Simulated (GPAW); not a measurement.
# The S K absorption edge of Ag₃SI with and without a core hole

Ag₃SI in the cubic space group Pm3̄m; a = 4.890 Å. The absorbing S atom has six Ag at 2.44 Å as nearest neighbours. The S K edge was computed with LDA in GPAW, from dipole transitions into the empty bands. The lines are broadened by a Gaussian of 0.9 eV full width that widens to 3.5 eV at 25 eV.

Both curves are for the same site and scaled to the same mean over the first 20 eV, so a change of the whole doesn't show. Each counts energy from its own lowest empty level, which the hole pulls down as well. On this axis features above it can thus move up, and out of the first few eV.

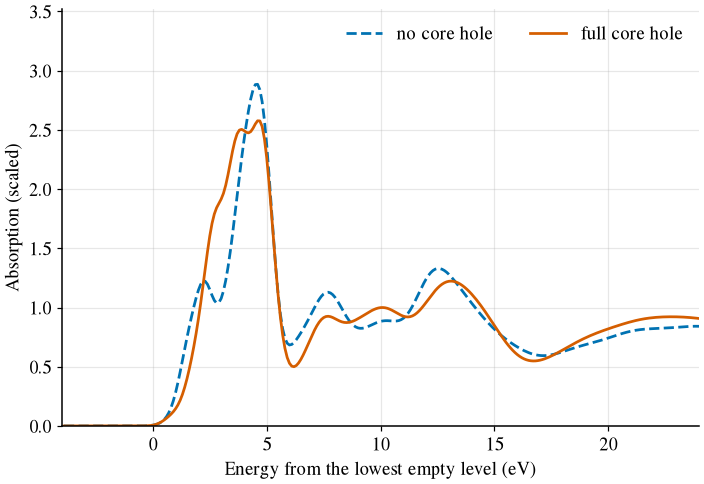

Point by point the curves differ by up to 29 % of the greatest height. The cell is small for a core hole: its images are 6.9 Å away.

What the underlying runs cost (GPAW, LDA, Ag3SI, cutoff 430 eV), all on 4 MPI ranks of Arm Neoverse V2, shared host:

| run | atoms | k-mesh | spectrum's k-mesh | empty bands | core hole | wall time |
| --- | --- | --- | --- | --- | --- | --- |
| SCF | 5 | 5×5×5 | – | – | – | 6.6 s |
| core-level spectrum | 5 | 5×5×5 | 5×5×5 | 73 | – | 18 s |
| core-level spectrum | 10 | 4×4×4 | 5×5×5 | 142 | FCH | 1.8 min |
